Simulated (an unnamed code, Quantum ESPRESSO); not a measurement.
# CsI (Fm-3m): phonons by linear response, part 4 of 4

How does CsI (Fm-3m) vibrate, and is this structure a minimum?

Quantum ESPRESSO 7.5; DFT LDA, scalar-relativistic, plane waves, PseudoDojo stringent norm-conserving pseudopotentials.

So far, lowest frequency on the path (cm⁻¹): step 13 (the dispersion under another sum rule (asr no)) 1.45.

**15. The same in the unnamed code**

The same cell goes through another code, with its own cutoff. It uses its own PAW datasets, so the potentials differ. Its k mesh is centred on Γ.

This step: DFT LDA, scalar-relativistic, plane waves, PAW (unnamed code).

File input.yaml:

```yaml
crystal:
  lattice:
    - [-3.7268248259, 0.0, 3.7268248259]
    - [0.0, 3.7268248259, 3.7268248259]
    - [-3.7268248259, 3.7268248259, 0.0]
  atoms:
    - { symbol: Cs, position: [0.0, 0.0, 0.0] }
    - { symbol: I, position: [0.5, 0.5, 0.5] }
kpoints:
  mp_grid: { grid: [4, 4, 4] }
hamiltonian:
  xc: lda
scf:
  occupations: { method: fixed }
output:
  eigenvalues: true
phonons:
  method: dfpt
  dielectric: true
  rigid_motions: translations
  qmesh: [2, 2, 2]
  temperatures: { t_max: 1000, t_step: 50 }
  qpath:
    path:
      - [[0.0, 0.0, 0.0], [0.0, 0.5, 0.5], [0.0, 0.625, 0.375]]
      - [[-0.375, 0.375, 0.0], [0.0, 0.0, 0.0], [0.0, 0.5, 0.0], [-0.25, 0.5, 0.25], [0.0, 0.5, 0.5]]
    npoints: 12
```

On the command line:

```bash
$ dft run input.yaml --threads 2 --pin off --max-ram 4096MiB --backend cpu --events-out ev --progress --plain --runs-dir out
```

Numbers of over 12 decimals in the logs are rounded to 6 here.

The log of the run:

```text
Engine: dft, x86_64-unknown-linux-gnu
Pseudopotentials: kind: paw
Pseudopotential: Cs, paw, valence charge 9, recommended cutoff 420 eV (normal), Cs.paw
Pseudopotential: I, paw, valence charge 17, recommended cutoff 420 eV (normal), I.paw
Functional definition: SPW92
  exchange = slater_x
  correlation = pw_c
Crystal: 2 atoms, lattice volume = 103.525 Å³
Basis set: ecut = 420 eV, 2085 PW (Γ), exchange–correlation on 72×72×72 points (8 copies of the dense FFT grid, shifted against one another)
Bands: 17, of which v1, the nominal top of the filled ones, is band 13 counted from 1 (12 counted from 0)
Symmetry: 48 space group operations
k-points: 13 of 64 (irreducible under 8 space group operations, time reversal used)
Non-local potential: Cs, projectors of the file, l = 0: 3, l = 1: 2, l = 2: 2, l = 3: 2
Non-local potential: I, projectors of the file, l = 0: 2, l = 1: 2, l = 2: 2, l = 3: 2
PAW form: soft (Blöchl's): semilocal exchange-correlation on the pseudo side does not see the compensation charge
PAW frozen core: Cs, regenerated for the run's functional, and the local potential with it (the file was generated under x = pbe(κ = 0.804, μ = 0.219515), c = pbe(β = 0.066725))
PAW frozen core: I, regenerated for the run's functional, and the local potential with it (the file was generated under x = pbe(κ = 0.804, μ = 0.219515), c = pbe(β = 0.066725))
PAW one-centre angular grid: Cs, 194 points (default); XC on 64 Gauss nodes
PAW one-centre angular grid: I, 590 points (default); XC on 64 Gauss nodes
Initial density: superposition of atomic densities (neutral atoms: chi_scale 0, normalization atom), corrected by the library's trained network
Initial wavefunctions: pseudopotential atomic-orbital guess
Functional: x = slater, c = lda
SCF iter   1: F=—  HF=-12863.831760 eV  |F-HF|=—  |Δ(HF+E_count)|=         —  Δρ=3.47e-3  dr2=6.68e-3  ethr=1.77e-3  ⟨swp⟩=5.7  Hψ=1046  notcnv=0  defer=22
preconditioner: auto → none  [insulator: Δε(μ)=3.816 eV  Ē_g=10.740 eV  n_scr=14 (ndim 8)  ℏωp=13.7 eV  f_vac=0.140  ε∞_Penn≈2.6]
SCF iter   2: F=—  HF=-12863.830213 eV  |F-HF|=—  |Δ(HF+E_count)|=   1.55e-3  Δρ=1.67e-3  dr2=1.29e-3  ethr=2.57e-5  ⟨swp⟩=2.8  Hψ=463  notcnv=0  defer=24
SCF iter   3: F=—  HF=-12863.830159 eV  |F-HF|=—  |Δ(HF+E_count)|=   5.36e-5  Δρ=2.29e-4  dr2=6.47e-5  ethr=4.95e-6  ⟨swp⟩=1.5  Hψ=228  notcnv=0  defer=24
SCF iter   4: F=—  HF=-12863.830145 eV  |F-HF|=—  |Δ(HF+E_count)|=   1.39e-5  Δρ=2.63e-5  dr2=4.14e-7  ethr=2.49e-7  ⟨swp⟩=2.8  Hψ=323  notcnv=0  defer=23
SCF iter   5: F=—  HF=-12863.830143 eV  |F-HF|=—  |Δ(HF+E_count)|=   2.13e-6  Δρ=8.72e-6  dr2=7.61e-8  ethr=1.59e-9  ⟨swp⟩=2.0  Hψ=390  notcnv=0  defer=21
SCF iter   6: F=—  HF=-12863.830143 eV  |F-HF|=—  |Δ(HF+E_count)|=   4.08e-8  Δρ=2.15e-6  dr2=2.16e-9  ethr=2.93e-10  ⟨swp⟩=2.0  Hψ=390  notcnv=0  defer=21
SCF iter   7: F=-12863.830143 eV  HF=-12863.830143 eV  |F-HF|=6.91e-11  |Δ(HF+E_count)|=  6.88e-10  Δρ=3.75e-7  dr2=6.74e-11  ethr=1.00e-12  ⟨swp⟩=8.9  Hψ=1685  notcnv=0
SCF 1 converged in 7 iterations: F = -12863.830143 eV  dr2 = 6.74e-11
  greatest PAW one-centre occupation: 1.000 electrons in one spin orbital (limit 2), on the I atom at site 1 (counted from 0), in its partial waves of l = 2
NSCF: frozen V_eff on 2 k-points
DFPT response loops at Γ: preconditioner auto → none (the input reference at scf.mixing.eps_inf says where Resta's filter doesn't serve); β = 0.50; Broyden in place of MSR1
── the response to a field inside a basis, on 4×4×4 k-points: an SCF that follows is theirs, and a resumed run solves both again ──
Bands: 14, of which v1, the nominal top of the filled ones, is band 13 counted from 1 (12 counted from 0)
k-points: 10 of 64 (irreducible under 12 space group operations)
Initial density: handed on by an earlier stage of this run
Initial wavefunctions: pseudopotential atomic-orbital guess (no wavefunctions were taken with the density)
Eigensolver: Dense (10 Hₖ)
SCF iter   1: F=—  HF=-12863.829540 eV  |F-HF|=—  |Δ(HF+E_count)|=         —  Δρ=4.26e-5  dr2=8.03e-7  ethr=1.00e-1
preconditioner: auto → none  [insulator: Δε(μ)=4.292 eV  Ē_g=9.512 eV  n_scr=14 (ndim 8)  ℏωp=13.7 eV  f_vac=0.123  ε∞_Penn≈3.1]
SCF iter   2: F=—  HF=-12863.829540 eV  |F-HF|=—  |Δ(HF+E_count)|=   1.42e-7  Δρ=2.05e-5  dr2=1.20e-7  ethr=3.09e-9
SCF iter   3: F=-12863.829540 eV  HF=-12863.829540 eV  |F-HF|=1.32e-9  |Δ(HF+E_count)|=   2.32e-8  Δρ=7.36e-6  dr2=1.79e-8  ethr=4.63e-10
SCF 1 converged in 3 iterations: F = -12863.829540 eV  dr2 = 1.79e-8
DFPT response loops at Γ: mixed as the last ones told, above
WARN: field response: ε∞ stands inside a basis, on 4×4×4 points; the force constants stand on the 4×4×4 k-mesh, whose period is 13.71 times the interband length at k = (0.0000, 0.0000, 0.0000), direct gap 3.834 eV, under 14: take them and everything formed from them as unconverged, and compare with a denser kpoints.mp_grid
NSCF: frozen V_eff on 8 k-points
NSCF: frozen V_eff on 48 k-points
DFPT response loops at q = (0, 0, -0.5) (fractional): preconditioner auto → Resta (q_TF=auto, 2.167 Å⁻¹)  ε∞=4.0 (no band partly filled); β = 1.00, the filter's whole step (`scf.mixing.beta` (0.50) is not read by the response loops at its default; to damp them type it under 1.00, their step now; it binds the ground state too); Broyden in place of MSR1
NSCF: frozen V_eff on 36 k-points
DFPT response loops at q = (0, -0.5, -0.5) (fractional): mixed as the last ones told, above
SCF converged after 7 iterations
Free energy (F): -12863.830143 eV
Harris-Foulkes:  -12863.830143 eV  (|F-HF|=6.91e-11)
Internal energy: -12863.830143 eV  (E = F + TS)
E sigma→0 (E₀):  -12863.830143 eV
Fermi energy:    2.557746 eV
--- Per-component energies (eV) ---
  E_band       = -461.281428
  E_kinetic    = 333.517580
  E_local      = -2599.491913  (includes V_loc(G=0)·N_el)
  E_nonlocal   = -52.541771
  E_hartree    = 1278.825683
  E_xc         = -300.896463
  E_vxc        = -256.323258  (∫ρ·V_xc dr)
  E_paw        = -9563.562693  (= ΣΔE_a)
  E_vpaw       = -444.093517  (= ΣTr[D̂ρ^β])
  E_aug_tail   = 0.000046  (compensation charges beyond the density's cutoff)
  E_ewald      = -1960.732383
  E_core_change = 1.051771  (= ΣΔE_core)
  E_smearing   = -0.000000  (= −TS)
  E_closure    = -0.000000  (closes the sum)
  Σ components = -12863.830143   (vs F -12863.830143, Δ=0.00e0)
--- Band table (eV; the first three rows and the last of 13) ---
  k-point 0: bands = [... 9 lower, -3.9227, 2.5577, 2.5577, 2.5577, 6.3918, 8.0146, 8.0146, 8.0146]
  k-point 1: bands = [... 9 lower, -3.8814, 1.9548, 2.3003, 2.3003, 7.5710, 8.1254, 8.6633, 8.6633]
  k-point 2: bands = [... 9 lower, -3.8403, 1.5072, 2.0755, 2.0755, 8.3720, 8.9810, 10.0490, 10.0490]
  k-point 12: bands = [... 9 lower, -4.0420, 2.2815, 2.4771, 2.4771, 6.6127, 8.5960, 9.6617, 10.2437]
--- Phonons (Γ-DFPT): 2 representative perturbations + reference, on 13 of 64 k-points (Σ response iterations 5) ---
  k mesh reduced under 8 symmetry operations, with k and −k counted as one. Each operation leaves every solved perturbation unchanged. A smaller set is not considered because the run solves the response to a homogeneous field
  ASR residual: 9.366e-4 → 0.000e0 eV/Å²; symmetrization residual: 1.907e-5 eV/Å²
  ASR residual per site (eV/Å²): 1.32e-4 9.37e-4
  Γ frequencies (cm⁻¹): 0.00 0.00 0.00 71.85 71.85 71.85
  ε∞ (high-frequency dielectric tensor):
        3.044038     0.000000    -0.000000
        0.000000     3.044038     0.000000
       -0.000000     0.000000     3.044038
  ε⁰ (static dielectric tensor: ions relaxed, cell fixed):
        5.103507     0.000000    -0.000000
        0.000000     5.103507    -0.000000
       -0.000000    -0.000000     5.103507
  ε⁰ − ε∞ (ionic part):
        2.059469     0.000000    -0.000000
        0.000000     2.059469    -0.000000
       -0.000000    -0.000000     2.059469
  softest optical mode at Γ: 71.85 cm⁻¹; the repairs (sum rule, projections) moved no ω² at Γ by more than (1.50 cm⁻¹)²
  Born effective charges Z* (e; rows j = field, columns β = displacement):
    site 0:
         1.20511   -0.00000   -0.00000
         0.00000    1.20511   -0.00000
         0.00000    0.00000    1.20511
    site 1:
        -1.20511    0.00000    0.00000
        -0.00000   -1.20511    0.00000
        -0.00000   -0.00000   -1.20511
  Z* charge neutrality: 4.639e-3 e pre-enforcement
  solved inside a basis spanned on kpoints, on 4×4×4 k-points, its susceptibility summed on 8×8×8: ε∞ is read to err by 7.4e-3, Z* by 2.1e-2 e (field_mesh: kpoints solves on kpoints); Z* is corrected for what the basis lacks
  optical modes at Γ without the LO–TO term, one row a degenerate level:
      ω (cm⁻¹)  modes    IR ((D/Å)²/amu)
         71.85      3             1.5484
  optical modes at Γ + LO–TO along q̂ = [1.0000, 0.0000, 0.0000]:
      ω (cm⁻¹)  modes    IR ((D/Å)²/amu)
         71.85      2             1.0322
         93.04      1             0.5161
  optical modes at Γ + LO–TO along q̂ = [0.0000, 1.0000, 0.0000]:
      ω (cm⁻¹)  modes    IR ((D/Å)²/amu)
         71.85      2             1.0322
         93.04      1             0.5161
  optical modes at Γ + LO–TO along q̂ = [0.0000, 0.0000, 1.0000]:
      ω (cm⁻¹)  modes    IR ((D/Å)²/amu)
         71.85      2             1.0322
         93.04      1             0.5161
--- Phonons (arbitrary-q DFPT): 3 irreducible q on the 2×2×2 mesh ---
  q = [0.0000, 0.0000, 0.0000] (star 1, of the zone-centre solve; hermiticity 3.09e-5, symmetrization 2.95e-12): -0.00 0.00 0.00 71.85 71.85 71.85
  q = [0.0000, 0.0000, -0.5000] (star 4, 2 solved perturbations on 24 of 64 k-point pairs; hermiticity 2.57e-8, symmetrization 1.29e-8): 52.16 52.16 55.53 55.53 64.21 70.95
  q = [0.0000, -0.5000, -0.5000] (star 3, 4 solved perturbations in 62 linear systems a pass and spin channel, the states on 18 of 64 k-point pairs; hermiticity 4.50e-5, symmetrization 1.89e-7): 16.64 16.64 33.16 73.62 73.62 75.48
  sum rule: each row above includes the acoustic sum rule's correction from the zone centre's row sums; it moved no ω² by more than (1.42 cm⁻¹)²
  mesh force constants: q→R imaginary residual 4.70e-17; ASR residual 9.366e-4 → 0.000e0 eV/Å²; symmetrization residual 8.882e-16 eV/Å²
  interpolated dispersion: 75 rows × 6 modes
  density of states and harmonic sums: on the 14×14×14 q-mesh, interpolated from the force constants of a 2×2×2 supercell (with the dipole–dipole term)
  largest difference from the sums on the solved wave vectors: F 9.35e-2 eV, S 1.26e-4 and C_V 3.22e-5 eV/K
  zero-point energy: 0.020013 eV/cell   skipped modes (ω ≤ 0): 3   left out of the sums: 1.82e-4 of the cell's modes: C_V's classical limit lies that fraction below 3 k_B per atom; for a crystal, a wire or a layer, F and S can be off by more, and a phonons.interpolated_qmesh denser along its periods is the remedy for the sampling
```

The job ended after 21 s (2 threads of Intel Xeon Platinum 8375C at 2.90GHz (Ice Lake), shared host; peak memory 0.58 GiB; 40 s of CPU time).

Numbers from this step:

```yaml
gap_on_the_k_mesh: 3.834 eV
sum_rule_residual_before_enforcement: 9.37e-4 eV/Å²
miss_of_the_charge_sum_rule: 0.004639 e
estimated_error_of_the_dielectric_tensor: 0.007386
estimated_error_of_the_born_charges: 0.02084 e
mean_frequency: 53.8 cm⁻¹
debye_temperature_second_moment: 106 K
logarithmic_mean_frequency: 49.6 cm⁻¹
highest_optical_zone_centre_mode_no_lo_to_term: 71.85 cm⁻¹
lowest_optical_zone_centre_mode: 71.85 cm⁻¹
mean_high_frequency_dielectric_constant: 3.044
largest_born_charge_in_size_third_of_the_trace: 1.205 e
mean_static_dielectric_constant: 5.104
highest_mode_moved_by_the_lo_to_term: 93.04 cm⁻¹
```

Transverse modes. Infrared lines, with heights relative to the strongest:

| position (cm⁻¹) | label | IR intensity ((D/Å)²/amu), degenerate modes summed, relative |
| --- | --- | --- |
| 72 | T1u | 100 |

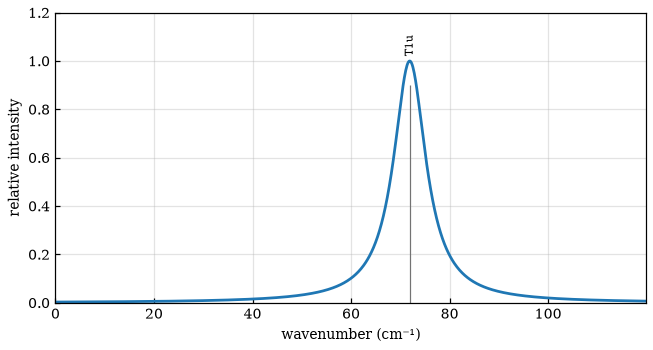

The infrared spectrum, broadened with Lorentzians of width 8 cm⁻¹; bars mark the lines.

The log warns that the force constants on this k mesh are to be taken as unconverged.

**16. The two compared: QE PseudoDojo stringent and the unnamed code, PAW**

Numbers from this step:

```
root-mean-square difference             : 0.09 cm⁻¹
largest difference                      : 0.14 cm⁻¹
root-mean-square difference on the path : 0.1 cm⁻¹
largest difference on the path          : 0.2 cm⁻¹
```

The 12 of 15 modes that differ most. Frequencies side by side:

| q (reciprocal lattice) | mode | QE PseudoDojo stringent (cm⁻¹) | unnamed code, PAW (cm⁻¹) |
| --- | --- | --- | --- |
| 0 0 0 | 4 | 71.77 | 71.85 |
| 0 0 0 | 5 | 71.77 | 71.85 |
| 0 0 0 | 6 | 71.77 | 71.85 |
| 0 0 -0.5 | 1 | 52.11 | 52.16 |
| 0 0 -0.5 | 2 | 52.11 | 52.16 |
| 0 0 -0.5 | 6 | 70.9 | 70.95 |
| 0 -0.5 -0.5 | 1 | 16.76 | 16.64 |
| 0 -0.5 -0.5 | 2 | 16.76 | 16.64 |
| 0 -0.5 -0.5 | 3 | 33.28 | 33.16 |
| 0 -0.5 -0.5 | 4 | 73.51 | 73.62 |
| 0 -0.5 -0.5 | 5 | 73.51 | 73.62 |
| 0 -0.5 -0.5 | 6 | 75.34 | 75.48 |

The two runs side by side. Further quantities:

| quantity | QE PseudoDojo stringent | unnamed code, PAW |
| --- | --- | --- |
| mean ε∞ | 3.075 | 3.044 |
| largest Born charge in size (e; the first before, the second after the charge sum rule) | 1.222 | 1.205 |

The interpolated bands of the two lie on top of each other.

At the solved wavevectors the largest difference (acoustic modes at Γ apart) is 0.2 % of the highest mode.

**17. Results**

| Quantity | Value |
| --- | --- |
| space group after relaxation | Fm-3m |
| volume per atom | 51.8 Å³ |
| gap on the k-mesh | 3.83 eV |
| highest optical zone-centre mode (no LO-TO term) | 71.8 cm⁻¹ |
| highest mode moved by the LO-TO term | 93.0 cm⁻¹ |
| mean high-frequency dielectric constant | 3.08 |
| largest Born charge in size (third of the trace) | 1.22 e |
| mean static dielectric constant | 5.16 |
| q mesh | 2×2×2 |
| lowest mode on the q mesh (acoustic ones at the zone centre apart) | 16.8 cm⁻¹ |
| zero-point energy per atom | 10.0 meV |
| heat capacity at 300 K | 24.8 J/(mol atoms K) |
| vibrational entropy at 300 K | 60.7 J/(mol atoms K) |
| imaginary modes on the q mesh | none |
| largest difference from the unnamed code, PAW | 0.14 cm⁻¹ |

**Reading.** CsI (Fm-3m) is dynamically stable on the 2×2×2 mesh; its spectrum reaches 93 cm⁻¹. At the LDA level the optical modes of CsI (Fm-3m) at the zone centre (no LO-TO term) lie at 72 cm⁻¹. Along the directions run, the highest mode that the macroscopic field moves lies at 93 cm⁻¹. Lattice motion raises the mean dielectric constant from 3.075 to 5.161. The Born charge of I is -1.222 e against a formal charge of -1, somewhat above it. The Lyddane-Sachs-Teller relation holds: (ωLO/ωTO)² is 1.68 and ε₀/ε∞ is 1.68. QE PseudoDojo stringent and the unnamed code, PAW agree to 0.14 cm⁻¹ (0.2 % of the highest mode compared) on all solved modes but the acoustic ones at Γ, without the LO-TO term. These are harmonic frequencies at zero temperature: anharmonic shifts and linewidths and thermal expansion are left out. Spin-orbit coupling is left out, which can matter for the heavy elements here. The unnamed code's log warns that force constants on this k mesh are to be taken as unconverged, an error that the frequencies of both programs share. The structure comes from a database and need not be the phase that is stable at ambient conditions.

[Host names and launcher messages were left out of these logs when they were recorded.]

[Logs are printed without paths, hosts, clocks, repeated set-up lines and the standing remarks that a program may print on its own settings, such as how far it seeks lower states.]

[Hosts, paths, dates, database ids (printed as entryN), source tags and the programs' standing remarks are cut or masked in the printed files.]
